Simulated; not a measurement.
# KCrCl₃: which moments are parallel?

KCrCl₃ in the tetragonal space group P4mm. Collinear spins, PBEsol+U. Arrows show the moments; their direction in space is only a way to draw them. Other atoms are drawn small. Thin lines mark a cell that repeats in the calculation.

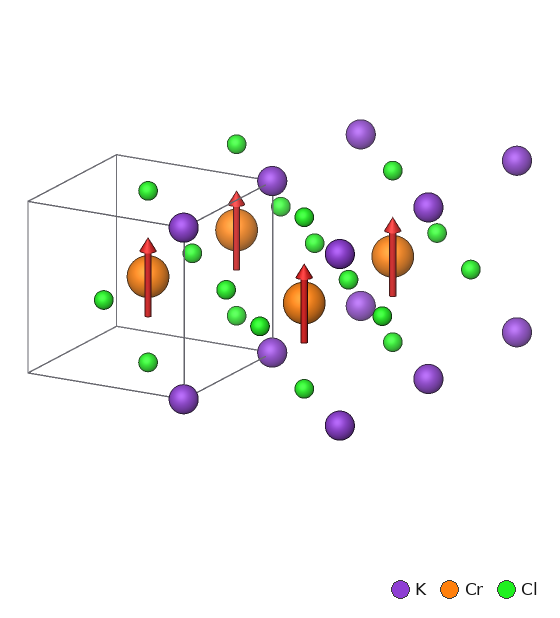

The Cr atoms carry 3.59 μB each, as the program attributes them to the atoms. The cell that ran holds one such atom, so the moments of all Cr atoms are parallel by construction. One run doesn't tell whether another order has a lower energy.

Cost of the run (SCF, PBEsol+U, spin-polarised, KCrCl3, 5 atoms, k-mesh 6×6×6, cutoff 420 eV): 2.5 min of wall time on 4 threads of Arm Neoverse V1, shared host.
